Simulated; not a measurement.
# PH− (quartet): from Hartree-Fock to the top rungs at distance P1–H2 = 2.113 Å, 6-31++G**, part 2 of 2

Gaussian basis; 6-31++G**, core rule «outside noble gas», up to 5 orbitals frozen.

## (8) CCSDT(Q) on UHF

in.yaml

```yaml
crystal:
  periodic: [false, false, false]
  atoms:
    - {symbol: P, position_ang: [0.000000, 0.000000, 0.000000]}
    - {symbol: H, position_ang: [0.000000, 0.000000, 2.113000]}
basis:
  gaussian: {orbitals: "6-31++G**"}
total_charge: -1
magnetization: {spin_polarized: true, initial_magnetization: 3}
correlation: {method: ccsdt_q, electrons: outside_noble_gas}
```

Run with:

```sh
$ dft run in.yaml --threads 1 --pin off --events-out ev --progress --plain --max-ram 2393MiB
```

What it wrote, shortened:

```text
Functional definition: HF
  name "HF"
  cite "Fock, Z. Phys. 61, 126 (1930) doi:10.1007/BF01340294"
  parent pbe
[...]
426 factors; integrals over basis functions are off by at most 1.9e-7 eV
[...]
mean field -9284.23502261 eV, -341.1893440003 hartree, gradient 2.3e-6 eV, S^2 3.760030; 1 other end points of the search recorded, 0 dependent functions left out
determinant -9284.23502261 eV, -341.1893440003 hartree, with singles and doubles -9287.08699067 eV, -341.2941518935 hartree
determinant -9282.82290288 eV, -341.1374495576 hartree, with singles and doubles -9285.32536134 eV, -341.2294132097 hartree
5 core orbitals not correlated: weight in the atoms' cores, before any rotation towards them, 1.000 or more for the frozen orbitals, at most 0.000 for the correlated occupied ones
reference -9284.23502261 eV, -341.1893440003 hartree; 5, 2 occupied and 19, 22 virtual orbitals, 426 factors
second order -2.22316624 eV of doubles, -0.00000000 eV of singles
cycle   1  -2.62852650 eV  change   -4.1e-1 eV  update   6.6e-2
[...]
cycle  18  -2.95538780 eV  change   -1.3e-7 eV  update   5.9e-7
perturbative correction -0.00349877 eV, -0.0001285773 hartree
Total energy: -9287.19390917 eV, -341.2980810759 hartree
```

Run time: 2.3 s. Hardware: 1 thread of Arm Neoverse V2, shared host.

From the report: ⟨S²⟩ of the determinant 3.760 (pure quartet: 3.75); correlation -2.9589 eV; T1 0.038; largest double amplitude 0.11.

## (9) CASSCF and MRCISD+Q, 7 electrons in 5 orbitals

in.yaml

```yaml
crystal:
  periodic: [false, false, false]
  atoms:
    - {symbol: P, position_ang: [0.000000, 0.000000, 0.000000]}
    - {symbol: H, position_ang: [0.000000, 0.000000, 2.113000]}
basis:
  gaussian: {orbitals: "6-31++G**"}
total_charge: -1
magnetization: {spin_polarized: false, initial_magnetization: 3}
correlation: {method: fic_mrcisd_q, electrons: outside_noble_gas, active_space: {window: {electrons: 7, orbitals: 5}, shells: [{species: H, l: s, shell: 1}, {species: P, l: s, shell: 3}, {species: P, l: p, shell: 3}]}}
```

Launched as before.

What it wrote, shortened:

```text
Functional definition: HF
  name "HF"
  cite "Fock, Z. Phys. 61, 126 (1930) doi:10.1007/BF01340294"
  parent pbe
[...]
426 factors; integrals over basis functions are off by at most 1.9e-7 eV
[...]
mean field -9284.15040381 eV, -341.1862343167 hartree, gradient 2.6e-6 eV, S^2 3.750000; 3 other end points of the search recorded, 0 dependent functions left out
reference -9284.15040381 eV, -341.1862343167 hartree; 10, 7 occupied and 19, 22 virtual orbitals, 426 factors
state -9284.15040381 eV, -341.1862343167 hartree
contracted CI cycle   1: correlation 0.00000000 eV, 0.0000000000 hartree, residual 1.18e1 eV
contracted CI cycle   2: correlation -2.67599029 eV, -0.0983408294 hartree, residual 2.04e0 eV
contracted CI cycle   3: correlation -2.78970351 eV, -0.1025197129 hartree, residual 5.03e-1 eV
contracted CI cycle   4: correlation -2.79992914 eV, -0.1028954982 hartree, residual 1.98e-1 eV
contracted CI cycle   5: correlation -2.80110669 eV, -0.1029387723 hartree, residual 5.72e-2 eV
contracted CI cycle   6: correlation -2.80119481 eV, -0.1029420104 hartree, residual 1.83e-2 eV
contracted CI cycle   7: correlation -2.80120373 eV, -0.1029423382 hartree, residual 6.28e-3 eV
contracted CI cycle   8: correlation -2.80120474 eV, -0.1029423755 hartree, residual 2.04e-3 eV
contracted CI cycle   9: correlation -2.80120485 eV, -0.1029423797 hartree, residual 5.87e-4 eV
contracted CI cycle  10: correlation -2.80120486 eV, -0.1029423800 hartree, residual 1.85e-4 eV
state -9284.15040381 eV, -341.1862343167 hartree; corrected -9287.17341641 eV, -341.2973279807 hartree
Total energy: -9287.17341641 eV, -341.2973279807 hartree
Checks for a lower state left out: starts, orbital_swaps
```

Run time: 0.48 s. Hardware: 1 thread of Arm Neoverse V2, shared host.

From the report: 3 determinants; active occupations 2.00, 2.00, 1.00, 1.00, 1.00.

## (10) CASSCF and NEVPT2, 7 electrons in 5 orbitals

in.yaml

```yaml
crystal:
  periodic: [false, false, false]
  atoms:
    - {symbol: P, position_ang: [0.000000, 0.000000, 0.000000]}
    - {symbol: H, position_ang: [0.000000, 0.000000, 2.113000]}
basis:
  gaussian: {orbitals: "6-31++G**"}
total_charge: -1
magnetization: {spin_polarized: false, initial_magnetization: 3}
correlation: {method: sc_nevpt2, electrons: outside_noble_gas, active_space: {window: {electrons: 7, orbitals: 5}, shells: [{species: H, l: s, shell: 1}, {species: P, l: s, shell: 3}, {species: P, l: p, shell: 3}]}}
```

Same command.

What it wrote:

```text
Functional definition: HF
  name "HF"
  cite "Fock, Z. Phys. 61, 126 (1930) doi:10.1007/BF01340294"
  parent pbe
  exchange = exact_x
  correlation = 0
426 factors; integrals over basis functions are off by at most 1.9e-7 eV
mean field evaluation 1: about -9280.9695 eV, gradient 1.7e1 eV
mean field evaluation 2: about -9281.1053 eV, gradient 1.6e1 eV
mean field evaluation 4: about -9284.0516 eV, gradient 2.0e0 eV
mean field evaluation 8: about -9284.1494 eV, gradient 2.0e-1 eV
mean field evaluation 16: about -9284.1504 eV, gradient 2.1e-6 eV
mean field evaluation 32: about -9283.2374 eV, gradient 1.5e0 eV
mean field -9284.15040381 eV, -341.1862343167 hartree, gradient 2.6e-6 eV, S^2 3.750000; 3 other end points of the search recorded, 0 dependent functions left out
reference -9284.15040381 eV, -341.1862343167 hartree; 10, 7 occupied and 19, 22 virtual orbitals, 426 factors
state -9284.15040381 eV, -341.1862343167 hartree
state -9284.15040381 eV, -341.1862343167 hartree; corrected -9286.35581234 eV, -341.2672815853 hartree
Total energy: -9286.35581234 eV, -341.2672815853 hartree
Checks for a lower state left out: starts, orbital_swaps
```

Run time: 0.24 s. Hardware: 1 thread of Arm Neoverse V2, shared host.

From the report: 3 determinants; active occupations 2.00, 2.00, 1.00, 1.00, 1.00.

## (11) Full CI

in.yaml

```yaml
crystal:
  periodic: [false, false, false]
  atoms:
    - {symbol: P, position_ang: [0.000000, 0.000000, 0.000000]}
    - {symbol: H, position_ang: [0.000000, 0.000000, 2.113000]}
basis:
  gaussian: {orbitals: "6-31++G**"}
total_charge: -1
magnetization: {spin_polarized: false, initial_magnetization: 3}
correlation: {method: fci, electrons: outside_noble_gas}
```

Launched as before.

What it wrote:

```text
Functional definition: HF
  name "HF"
  cite "Fock, Z. Phys. 61, 126 (1930) doi:10.1007/BF01340294"
  parent pbe
  exchange = exact_x
  correlation = 0
426 factors; integrals over basis functions are off by at most 1.9e-7 eV
mean field evaluation 1: about -9280.9695 eV, gradient 1.7e1 eV
mean field evaluation 2: about -9281.1053 eV, gradient 1.6e1 eV
mean field evaluation 4: about -9284.0516 eV, gradient 2.0e0 eV
mean field evaluation 8: about -9284.1494 eV, gradient 2.0e-1 eV
mean field evaluation 16: about -9284.1504 eV, gradient 2.1e-6 eV
mean field evaluation 32: about -9283.2374 eV, gradient 1.5e0 eV
mean field -9284.15040381 eV, -341.1862343167 hartree, gradient 2.6e-6 eV, S^2 3.750000; 3 other end points of the search recorded, 0 dependent functions left out
5 core orbitals not correlated: weight in the atoms' cores, before any rotation towards them, 1.000 or more for the frozen orbitals, at most 0.000 for the correlated occupied ones
reference -9284.15040381 eV, -341.1862343167 hartree; 5, 2 occupied and 19, 22 virtual orbitals, 426 factors
state -9287.19375247 eV, -341.2980753173 hartree
Total energy: -9287.19375247 eV, -341.2980753173 hartree
```

It took 39 s on 1 thread of Arm Neoverse V2, shared host; peak memory 0.38 GiB.

From the report: 2,943,076 determinants, symmetry A2.

## (12) Natural occupations

Natural occupations of the FCI state about the gap (report; correlated orbitals 1 to 10): 1.955, 1.916, 0.996, 0.991, 0.991, 0.055, 0.019, 0.011, 0.011, 0.009. The count of effectively unpaired electrons, Σ n²(2 − n)², is 3.05; a single determinant of this spin has 3.

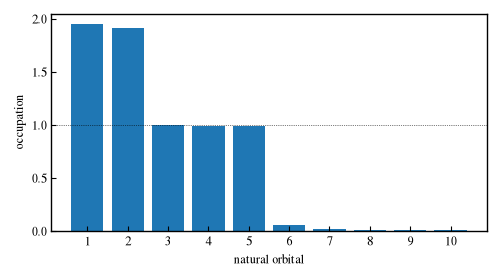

Natural occupations of the FCI state.

## (13) Misses and costs

The yardstick is full CI for this spin, exact in this basis with these frozen cores. Rows without a time come out of other runs: HF, MP2 and CCSD of CCSD(T), CCSDT of CCSDT(Q), CASSCF and MRCISD of the multireference runs. The times of RCCSD(T), UCCSD(T) include forces.

Differences are taken before rounding.

```
          method  energy from the lowest RHF (meV)  from FCI (meV)    time
             RHF                               0.0         +3043.4        
             UHF                             -84.6         +2958.8        
            RMP2                           -2329.8          +713.6        
            UMP2                           -2307.8          +735.6        
            CISD                           -2849.7          +193.7  0.87 s
           RCCSD                           -2937.0          +106.4        
           UCCSD                           -2937.7          +105.6        
        RCCSD(T)                           -3017.8           +25.6   0.9 s
        UCCSD(T)                           -3017.6           +25.8  0.72 s
         BCCD(T)                           -3017.7           +25.7  0.72 s
          RCCSDT                           -3039.7            +3.7        
          UCCSDT                           -3040.0            +3.3        
       RCCSDT(Q)                           -3043.0            +0.4   2.7 s
       UCCSDT(Q)                           -3043.5            -0.2   2.3 s
  CASSCF valence                               0.0         +3043.3        
  NEVPT2 valence                           -2205.4          +837.9  0.24 s
  MRCISD valence                           -2801.2          +242.1        
MRCISD+Q valence                           -3023.0           +20.3  0.48 s
             FCI                           -3043.4               0    39 s
```

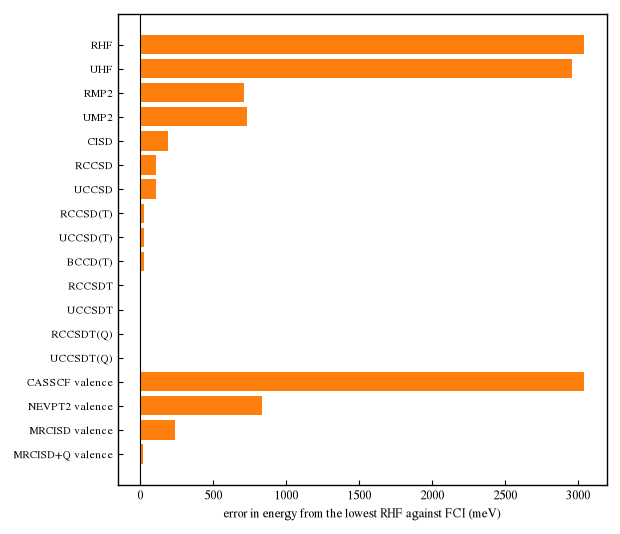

How far each level lands from FCI.

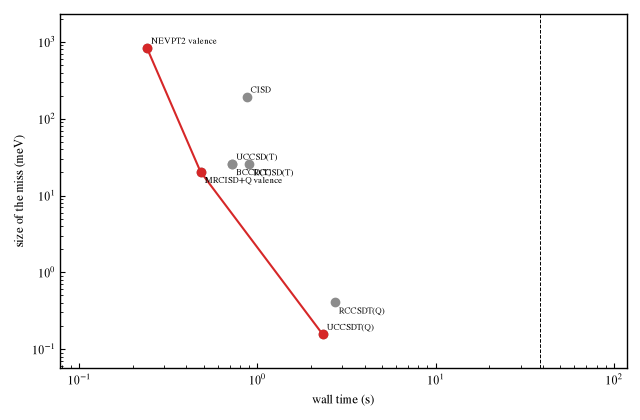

Accuracy for the time spent; red marks the levels that beat every quicker one drawn (of those quicker than the yardstick), and the dashed line is the time of FCI. Times are from a shared host. Runs this short are mostly start-up, so their order is noise.

## (14) Summary of results

This closing draws on all 2 parts.

```
                         quantity                                                                                value
         FCI below the RHF energy                                                                           -3.0434 eV
                    RMP2 from FCI                                                                           +713.6 meV
                    UMP2 from FCI                                                                           +735.6 meV
                   RCCSD from FCI                                                                           +106.4 meV
                RCCSD(T) from FCI                                                                            +25.6 meV
                UCCSD(T) from FCI                                                                            +25.8 meV
               RCCSDT(Q) from FCI                                                                             +0.4 meV
               UCCSDT(Q) from FCI                                                                             -0.2 meV
          NEVPT2 valence from FCI                                                                           +837.9 meV
        MRCISD+Q valence from FCI                                                                            +20.3 meV
levels within 1 kcal/mol (43 meV)  RCCSD(T), UCCSD(T), BCCD(T), RCCSDT, UCCSDT, RCCSDT(Q), UCCSDT(Q), MRCISD+Q valence
                    T1 diagnostic                                                                                0.034
   effectively unpaired electrons                                                                                 3.05
```

RCCSD(T) misses by +25.6 meV, 0.8 % of the correlation energy. One determinant dominates. Of the multireference levels listed MRCISD+Q valence comes nearest in total energy (+20.3 meV), which doesn't show that its space is the better one. These misses are within one basis, not against nature; the frozen cores of restricted and unrestricted runs differ, which can shift their rows.
